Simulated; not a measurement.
In doubt: masses and optical values from hybrid runs of this build are listed as unsure (in some of the runs), which bears on the screening that GW takes from such a start; one-shot GW on d or f shells is unsure (in some of the runs), so the values of those runs are not to be relied on.

Consider AgBr (Bromargyrite).

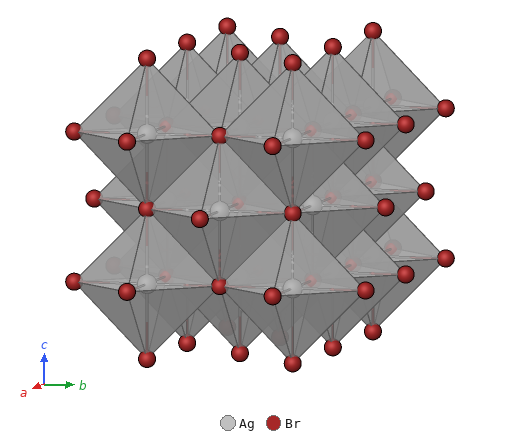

The structure (silver light grey, bromine red). 2×1×1 conventional cells are drawn. Some periodic images of atoms are drawn too.

The structure is cubic, space group Fm-3m (No. 225). Conventional cell: a = 5.774 Å, b = 5.774 Å, c = 5.774 Å, α = 90.00°, β = 90.00°, γ = 90.00°. Nearest to Ag lie 6 Br at 2.89 Å. Nearest to Br lie 6 Ag at 2.89 Å. Farther neighbours and most contacts between anions are not listed.

```cif
data_structure
_symmetry_space_group_name_H-M 'P 1'
_symmetry_Int_Tables_number 1
_cell_length_a 4.0832
_cell_length_b 4.0832
_cell_length_c 4.0832
_cell_angle_alpha 60.000
_cell_angle_beta 60.000
_cell_angle_gamma 60.000
_cell_volume 48.14
loop_
_atom_site_label
_atom_site_type_symbol
_atom_site_fract_x
_atom_site_fract_y
_atom_site_fract_z
_atom_site_occupancy
Ag1 Ag 0.00000 0.00000 0.00000 1
Br2 Br 0.50000 0.50000 0.50000 1
```

The cell and positions come from the Crystallography Open Database and are kept as given unless a step says otherwise.

Gaps computed with an electronic-structure code without a self-energy: HSE06 2.03 eV, PBE0 2.71 eV and LDA 0.38 eV.

**Question.** What gap should G0W0 on HSE06 give (4×4×4 mesh, 143 empty bands, screening to 120 eV, PAW set soft_1 files)?

About 2.37 eV: on its mesh the run moves the gap from 2.03 eV by +0.34 eV. Among the scalar-relativistic levels given, HSE06 is nearest (−0.34 eV). Bands and cutoff are finite, so the gap is not at the basis limit. The miss can reach some tenths of an eV and take either sign; the mesh is an error of its own. The 4×4×4 mesh is coarse for this cell (its supercell is 16 Å along the shortest edge). The RPA ε∞ on it, from the HSE06 start, is 4.64; such meshes misread the long-range screening, most where the gap is narrow. A d shell, filled or nearly so, lies near the gap. One-shot GW converges very slowly in bands there, not always from below, and on a semilocal start the gap tends to come out low; starts rich in exact exchange can overshoot instead. The many-body steps are scalar-relativistic: spin-orbit coupling is not in them.

Wall times in the study that this comes from, which may hold more runs than are used here (AgBr, 2 atoms, cutoff 420 eV), all on 1 × NVIDIA H100 80GB HBM3 (shared by up to 6 runs) with 3 threads of AMD EPYC 7R13 (Zen 3), shared host:

| run | level | k-mesh | empty bands | screening cutoff | frequencies | wall time |
| --- | --- | --- | --- | --- | --- | --- |
| SCF and bands | HSE06 | 4×4×4 | – | – | – | 7.7 s |
| G0W0 | HSE06 | 4×4×4 | 143 | 120 eV | contour deformation | 20 s |
| SCF and bands | PBE0 | 4×4×4 | – | – | – | 15 s |
| SCF and bands | LDA | 8×8×8 | – | – | – | 10 s |

[Paths, hosts, dates, memory and timing lines, banners, echoed tables and standing remarks are left out of the program output.]

[Logs are printed without paths, hosts, clocks, repeated set-up lines and the standing remarks that a program may print on its own settings, such as how far it seeks lower states.]

[Runs of the session that timed out or met a known fault of the program may be left out.]

[Cells called generated may have been cut or substituted from an entry of the Crystallography Open Database or the Materials Project.]

[Hosts, paths, dates, database ids (printed as entryN), source tags and the programs' standing remarks are cut or masked in the printed files.]
